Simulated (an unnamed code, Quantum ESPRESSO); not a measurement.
# Rhodium: vibrational entropy S against temperature, fitted and tested on a withheld row

The database entry behind the starting cell differs from later determinations by our own check (an axis about 0.2 % short against later determinations), so it need not match the best structure at ambient conditions.

System: Rhodium, 1 Rh in the cell, space group Fm-3m. Cell as run: a = 2.710, b = 2.710, c = 2.710 Å, angles 60.0, 60.0, 60.0°, 1 atoms.

Method: DFT PBE, scalar-relativistic, plane waves, PseudoDojo norm-conserving pseudopotentials (Quantum ESPRESSO 7.5). Settings shared by all rows: cutoff 88 Ry, 16×16×16 k-mesh, Marzari-Vanderbilt occupations, smearing width 0.02 Ry, 4×4×4 q-mesh, acoustic sum rule “crystal”, DOS mesh 20×20×20. λ is 0.45 by Gaussian broadening on the dense mesh and 0.39 by the unnamed code's sums without a broadening; neither is converged in the meshes. These are harmonic frequencies at zero temperature: anharmonic shifts and linewidths and thermal expansion are left out.

Harmonic thermodynamic functions per atom, summed over the density of states scaled to three modes an atom; melting is ignored.

Computed values, one withheld:

```
temperature (K)  vibrational entropy S (J/mol-atom/K)
              0                                  0.00
             50                                  1.87
            100                                  9.18
            200                                 22.56
            300                                     ?
            400                                 38.71
            500                                 44.13
            600                                 48.60
            700                                 52.40
            800                                 55.70
            900                                 58.62
           1000                                 61.23
```

Q: Fit the rows given and predict the vibrational entropy S at temperature = 300 K.

**Law.** At high temperature the harmonic entropy is S = 3R [ln(T/θ₀) + 1] + b/T², with kθ₀ the geometric mean of ħω, so S − 3R ln T is a straight line in 1/T² (3R = 24.943 J/(mol K), T in K). Only rows from 300 K up are used. In symbols, S − 3R ln T = c0 + c1 (10⁴/T²), with vibrational entropy S in J/mol-atom/K.

**Fit.** Least squares on 7 rows: the means are 0.026951 for 10⁴/T² and -110.965 for S − 3R ln T; the sums about the means are Sxx = 0.00210642 and Sxy = 0.0133799. So c1 = Sxy/Sxx = 6.352 and c0 = -110.965 − c1 × 0.026951 = -111.136.

```
temperature (K)    10⁴/T²  S − 3R ln T  computed     fit  computed − fit
            400    0.0625    -110.7375     38.71  38.708           0.002
            500      0.04    -110.8835     44.13  44.132          -0.002
            600  0.027778    -110.9612     48.60  48.602          -0.002
            700  0.020408    -111.0062     52.40  52.400           0.000
            800  0.015625    -111.0369     55.70  55.700           0.000
            900  0.012346    -111.0549     58.62  58.617           0.003
           1000      0.01    -111.0729     61.23  61.230           0.000
```

The intercept is 3R (1 − ln θ₀), so θ₀ = exp(1 − c0/3R) = 234 K, or 163 cm⁻¹.

**Prediction.** At temperature = 300 K, 10⁴/T² = 0.11111, the fit gives S − 3R ln T = -110.4302, so the law predicts 31.841 J/mol-atom/K. The computed value is 31.83 J/mol-atom/K, 0.011 below the prediction (under 0.1 % of it). The row lies beyond the fitted rows, so this is an extrapolation.

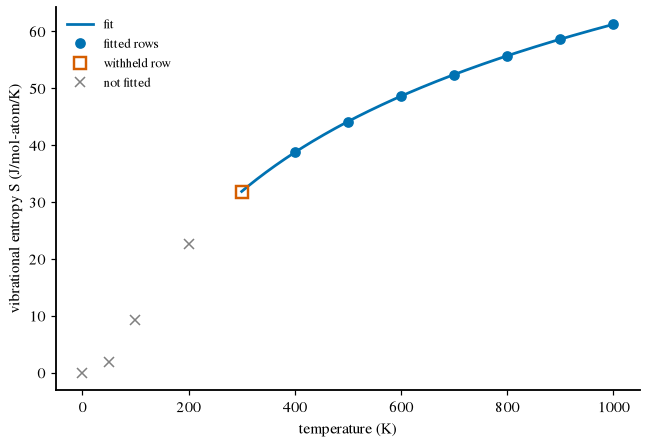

The rows, the fitted law and the withheld row.

Wall times in the study that this comes from, which may hold more runs than are used here (PBE, Rh, 1 atom, k-mesh 16×16×16, cutoff 88 Ry, q-mesh 4×4×4), on shared hosts:

| program | run | hardware | wall time |
| --- | --- | --- | --- |
| Quantum ESPRESSO's ph.x | phonons by linear response | 4 MPI ranks of Arm Neoverse V2 | 43 min |
| Quantum ESPRESSO's matdyn.x | phonon density of states, Eliashberg function | 1 thread of Arm Neoverse V2 | 28 s |

Each time is that of one step. Some steps read the files of earlier runs, which need not all be listed here.

[Host names and launcher messages were left out of these logs when they were recorded.]

[Logs are printed without paths, hosts, clocks, repeated set-up lines and the standing remarks that a program may print on its own settings, such as how far it seeks lower states.]

[Hosts, paths, dates, database ids (printed as entryN), source tags and the programs' standing remarks are cut or masked in the printed files.]
